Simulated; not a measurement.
# Pd₃B seen along its three axes

Pd₃B in the orthorhombic space group Pnma, with a = 5.398 Å, b = 7.445 Å and c = 4.790 Å. The picture shows the structure after relaxing cell and atoms with PBEsol with D3(BJ) dispersion.

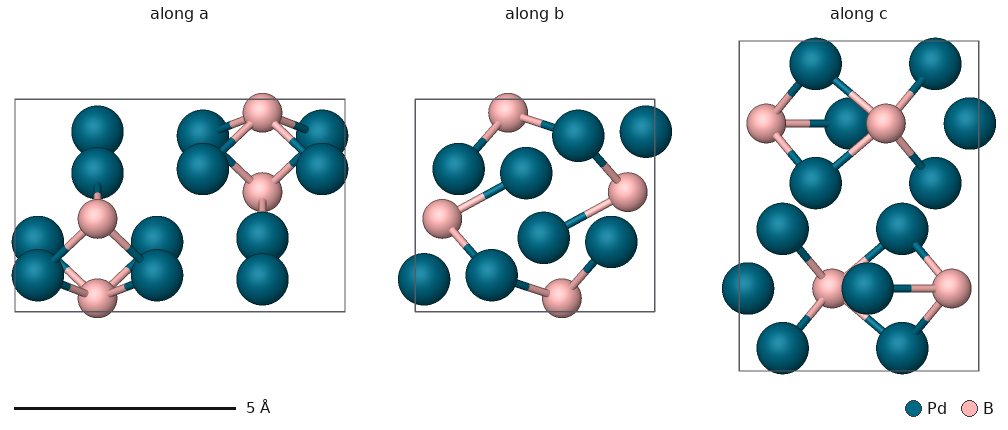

All three outlines are rectangles: b and c (7.45 by 4.79 Å) down a, a and c (5.40 by 4.79 Å) down b and a and b (5.40 by 7.45 Å) down c.

Measured cost: 1.7 min on 8 threads of Arm Neoverse V1, shared host (cell relaxation, PBEsol+D3(BJ), BPd3, 16 atoms, k-mesh 6×4×6, cutoff 420 eV).
